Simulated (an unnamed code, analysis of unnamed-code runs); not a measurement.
# Li5SbO5 (C2/m), nudged elastic band: V_O hop (2.8 Å) (q = +2), part 2 of 4

Wanted: path and barrier of a jump of O in Li5SbO5 (C2/m) at charge +2. The case: V_O hop (2.8 Å), in a cell of 44 host atoms with 1 O taken out.

unnamed code; plane-wave PAW DFT, PBEsol; nudged elastic band between two relaxed defect structures at fixed charge in a uniform background.

So far: The starting structure; Relaxation of the start point, charge +2.

### Step 3. Relaxation of the end point, charge +2

Level of this step: plane-wave PAW DFT, PBEsol; relaxation of all atoms of a defect supercell at fixed charge in a uniform background (unnamed code).

The end point is relaxed in the same cell and settings, so that the two energies compare.

File qp2.end/input.yaml:

```yaml
crystal:
  lattice:
    - [-1.88092547, 4.02857628, 5.48682517]
    - [7.79159556, 0.0, 5.48255518]
    - [9.67252104, 4.02857628, -0.00426998]
  atoms:
    - { symbol: Li, position: [0.18438463, 0.47270795, 0.31561537] }
    - { symbol: Li, position: [0.18438463, 0.47270795, 0.81561537] }
[... 1 atom line left out ...]
    - { symbol: Li, position: [0.68438463, 0.97270795, 0.81561537] }
[... 1 atom line left out ...]
    - { symbol: Li, position: [0.25, 0.25, 0.75] }
[... 2 atom lines left out ...]
    - { symbol: Li, position: [0.08574006, 0.77428776, 0.41425994] }
[... 2 atom lines left out ...]
    - { symbol: Li, position: [0.58574006, 0.27428776, 0.91425994] }
[... 5 atom lines left out ...]
    - { symbol: Li, position: [0.31561537, 0.02729205, 0.68438463] }
[... 5 atom lines left out ...]
    - { symbol: Sb, position: [0.5, 0.5, 0.5] }
[... 1 atom line left out ...]
    - { symbol: O, position: [0.4196, 0.262095, 0.5804] }
[... 2 atom lines left out ...]
    - { symbol: O, position: [0.25, 0.75, 0.25] }
[... 2 atom lines left out ...]
    - { symbol: O, position: [0.75, 0.25, 0.75] }
[... 5 atom lines left out ...]
    - { symbol: O, position: [0.58031396, 0.73822453, 0.41968604] }
[... 4 atom lines left out ...]
    - { symbol: O, position: [0.65963231, 0.51460552, 0.84036769] }
total_charge: 2
basis:
  ecutwfc: 420
  xc_grid: 2
hamiltonian:
  xc: pbesol
kpoints:
  mp_grid: { grid: [1, 1, 1] }
scf:
  occupations: { method: fixed }
  max_iter: 60
output:
  forces: true
relax:
  f_tol: 0.02
  max_steps: 70
  random_displacement: { amplitude: 0.03, seed: 8089 }
```

On the command line:

```
dft run input.yaml --threads 4 --pin off --max-ram 7536MiB --backend cpu --events-out ev --progress --plain --runs-dir out
```

Numbers of over 12 decimals in the logs are rounded to 6 here.

Log:

```text
[...]
Crystal: 43 atoms, lattice volume = 427.540 Å³
Basis set: ecut = 420 eV, 8367 PW (Γ), exchange–correlation on 96×128×144 points (8 copies of the dense FFT grid, shifted against one another)
Bands: 159, of which v1, the nominal top of the filled ones, is band 116 counted from 1 (115 counted from 0)
Symmetry: 1 space group operations
k-points: 1
[...]
SCF iter   1: F=—  HF=-40392.407918 eV  |F-HF|=—  |Δ(HF+E_count)|=         —  Δρ=2.09e-2  dr2=5.08e0  ethr=1.77e-3  ⟨swp⟩=4.0  Hψ=518  notcnv=0  defer=41
[...]
SCF iter  11: F=-40390.729204 eV  HF=-40390.729202 eV  |F-HF|=2.34e-6  |Δ(HF+E_count)|=   5.83e-6  Δρ=1.80e-5  dr2=1.71e-6  ethr=4.31e-9  ⟨swp⟩=4.0  Hψ=410  notcnv=0
SCF 1 converged in 11 iterations: F = -40390.729204 eV  dr2 = 1.71e-6
[...]
max |Σ_I F_I| component: 1.14e-4 eV/Å
--- Relaxed structure (8 steps of the walk, 7 accepted, 0 SCFs on fresh bases) ---
  F+E_penalty+E_count = -40392.99277460 eV   max|allowed force component| = 1.675e-2 eV/Å
  atoms:
    - { symbol: Li, position: [0.181361, 0.471668, 0.314868] }
    - { symbol: Li, position: [0.161908, 0.478452, 0.837557] }
    [... 1 atom left out ...]
    - { symbol: Li, position: [0.684850, 0.969443, 0.818342] }
    [... 1 atom left out ...]
    - { symbol: Li, position: [0.238649, 0.231816, 0.758773] }
    [... 2 atoms left out ...]
    - { symbol: Li, position: [0.064141, 0.806403, 0.387308] }
    [... 2 atoms left out ...]
    - { symbol: Li, position: [0.611871, 0.257630, 0.935861] }
    [... 5 atoms left out ...]
    - { symbol: Li, position: [0.316319, 0.031053, 0.682917] }
    [... 5 atoms left out ...]
    - { symbol: Sb, position: [0.515386, 0.504271, 0.483947] }
    [... 1 atom left out ...]
    - { symbol: O, position: [0.400463, 0.277398, 0.594691] }
    [... 2 atoms left out ...]
    - { symbol: O, position: [0.242345, 0.747564, 0.269931] }
    [... 2 atoms left out ...]
    - { symbol: O, position: [0.726041, 0.255249, 0.759649] }
    [... 11 atoms left out ...]
[key lines of the parts left out:]
SCF converged after 8 iterations
Free energy (F): -40392.992775 eV
Fermi energy:    4.848637 eV
```

Elapsed: 18 s, on 4 threads of Intel Xeon Platinum 8488C (Sapphire Rapids), shared host; peak memory 0.66 GiB; 60 s of CPU time.

Relaxation path:

```tsv
step	energy less that of the first step (eV)	largest force component (eV/Å)
1	0.0000	3.1192
2	-1.5939	1.2337
3	-2.0921	0.9566
4	-2.2011	0.2671
5	-2.1556	0.6548
6	-2.2517	0.0885
7	-2.2613	0.0412
8	-2.2636	0.0167
```

Relaxation step 5 was tried and not accepted.

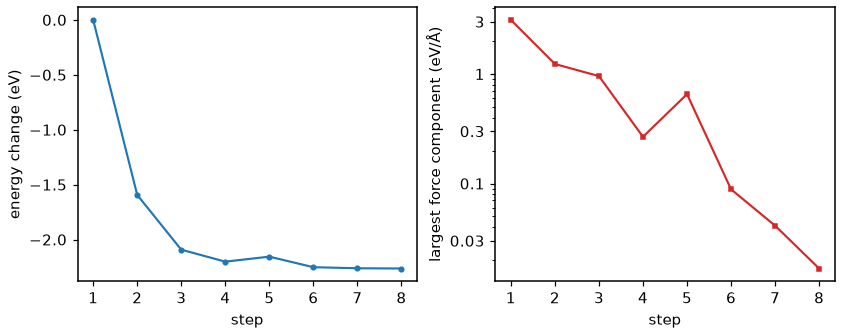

Energy and largest force along the relaxation.

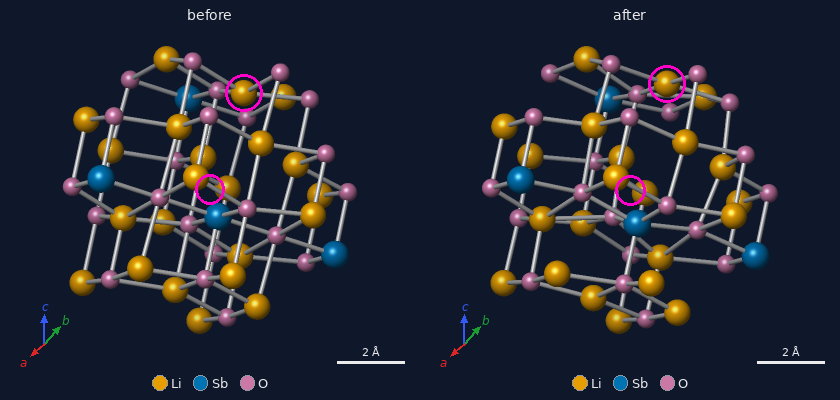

Before and after: the atoms that start within 5 Å of the centre. Li2, which moves most, is ringed if it is among them. A ring with no atom in it marks the middle of the ideal hop.

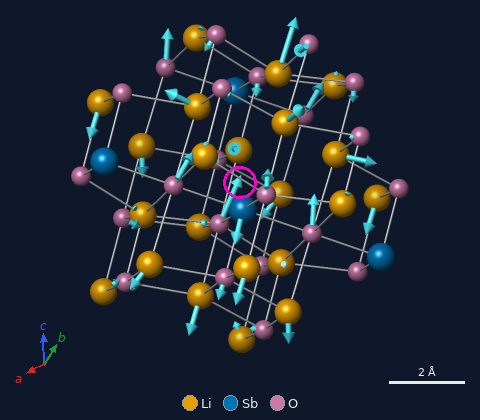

Displacements in the relaxation from the typed sites near the centre, exaggerated, the mean shift taken out; the longest in the cell stands for 0.32 Å. A ring marks the middle of the ideal hop wherever no atom is near it.

The atoms that moved most (Å, from the sites as typed, ahead of the random displacement, the mean shift of all atoms taken out):

```tsv
atom	dx	dy	dz	length
Li2	0.303	0.000	-0.094	0.317
O26	0.297	-0.017	-0.023	0.299
Li14	0.153	0.002	0.222	0.270
O32	0.183	-0.055	-0.105	0.218
O29	0.192	0.052	-0.057	0.207
Li11	-0.189	0.000	0.077	0.204
Li12	0.034	0.195	0.050	0.204
Li9	0.034	-0.193	0.056	0.204
```

Neighbours of O26 at the end:

```tsv
atom	distance (Å)
Li6	1.912
Sb24	1.936
Li18	2.027
Li1	2.161
Li4	2.191
Li11	2.550
O32	2.708
O29	2.718
```

Read from the output:

```yaml
free_energy: -40392.9928 eV
largest_move_from_the_ideal_geometry_of_this_structure_a_common_shift_of_the_far_atoms_taken_out: 0.3276 Å
```

The relaxation gained 2.264 eV and ended with a largest force component of 0.017 eV/Å. The end lies 0.361 eV above the start.

(Continued in part 3 of 4.)

[Logs are printed without paths, hosts, clocks, repeated set-up lines and the standing remarks that a program may print on its own settings, such as how far it seeks lower states.]

[Hosts, paths, dates, database ids (printed as entryN), source tags and the programs' standing remarks are cut or masked in the printed files.]
